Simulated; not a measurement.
# The crystal structure of Re

Re, trigonal, space group R3̄m (No. 166), with a = 2.753 Å and c = 19.963 Å. This is the relaxed structure, by PBEsol.

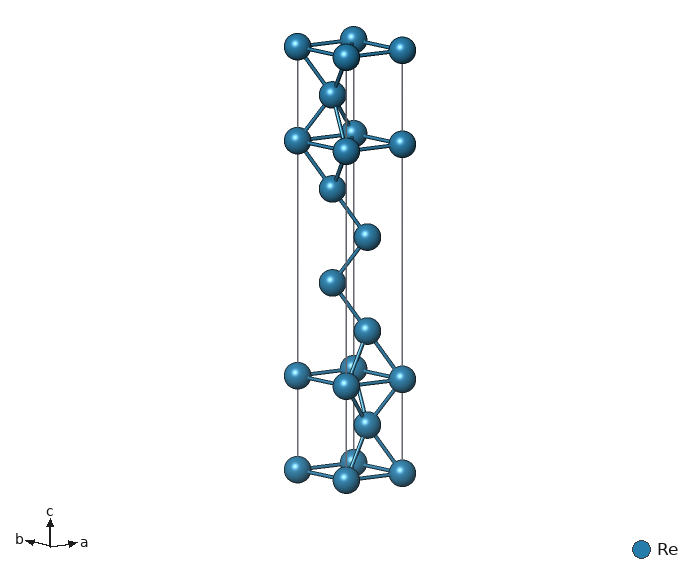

The frame is the conventional cell.

Of the 9 Re atoms in the cell, 3 have twelve Re neighbours, 2.73–2.75 Å away, at the corners of a cuboctahedron. The other 6 have twelve Re neighbours, 2.73–2.75 Å away, at the corners of an anticuboctahedron.

With 9 formula units in a cell of 131.0 Å³ the density is 21.24 g/cm³. Re normally takes another structure (P6₃/mmc).

The underlying crystal structure is not the ambient form of Re, or its cell was measured under non-ambient conditions.

Run time: 2 min on 4 threads of Intel Xeon at 2.50GHz (Skylake/Cascade Lake), shared host (cell relaxation, PBEsol, Re, 3 atoms, k-mesh 21×21×21, cutoff 420 eV).
